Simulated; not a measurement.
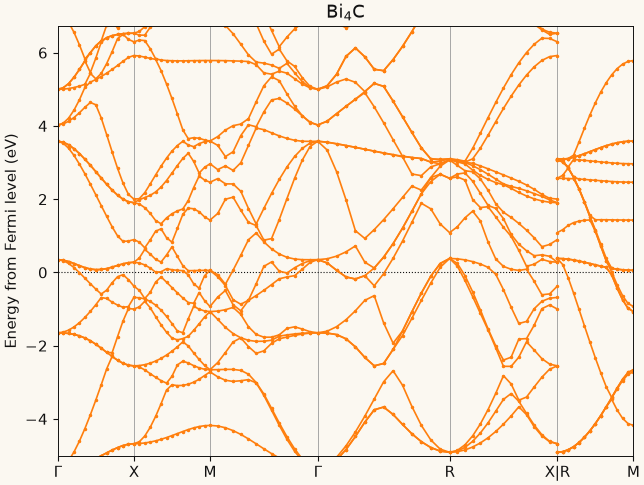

Band structure. Energies are counted from the Fermi level.

What lattice type does the k path imply?

Answer. A simple cubic lattice: the path Γ–X–M–Γ–R–X|R–M runs through the special points of its Brillouin zone.

System: Bi4C, space group Pm-3m, 5 atoms in the cell.

Computed with an electronic-structure code: DFT PBE, scalar-relativistic, plane waves, PAW, no spin polarisation, 8×8×8 k mesh, 420 eV cutoff.

Is there a gap at the Fermi level?

Answer. A metal: 6 bands cross the Fermi level along this path.

The structure is an invented one, so it need not be a known or stable phase. Spin-orbit coupling is left out, which matters for Bi.

The PBE single point behind this (5 atoms in its input) took 57 s on one thread of Arm Neoverse V2, with a peak memory of 0.53 GiB. The host was shared, and the program was a development build.
